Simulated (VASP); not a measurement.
# Where the states of MoTe₂ lie

MoTe₂ (space group P6₃/mmc, No. 194), with a = 3.518 Å and c = 13.974 Å. An LDA calculation by VASP (7 × 7 × 2 k-points). Zero is the top of the valence band.

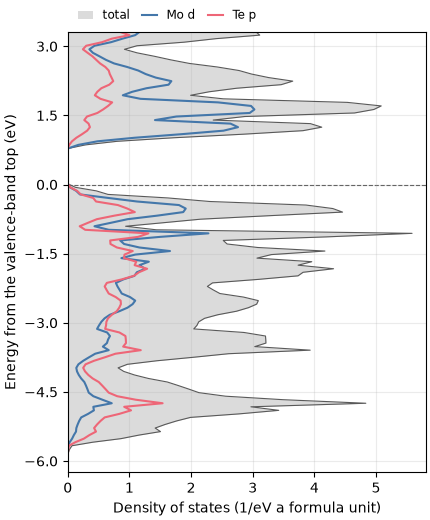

Between 0 and 0.81 eV the mesh has no states: that is the gap. A run along a band path gives 0.67 eV. The filled states reach without a break from zero down to about −5.7 eV and hold 14 electrons a formula unit. The uppermost eV alone is a mix of Mo d (45 %) and Te p (25 %). The run's other 12 electrons a formula unit lie deeper. In the first eV above the gap the states are mostly Mo d (about 60 %). Gaps from LDA tend to be too small. The curves by orbital and the shares of the total count only what lies inside spheres round the atoms; the rest lies between them. The run leaves out spin–orbit coupling, which for Te splits and shifts bands noticeably.

Measured cost: 9.6 s on 4 MPI ranks of Intel Xeon 6975P-C (Granite Rapids), shared host (VASP, SCF and DOS, LDA, Te2Mo, 6 atoms, k-mesh 7×7×2, cutoff 400 eV).
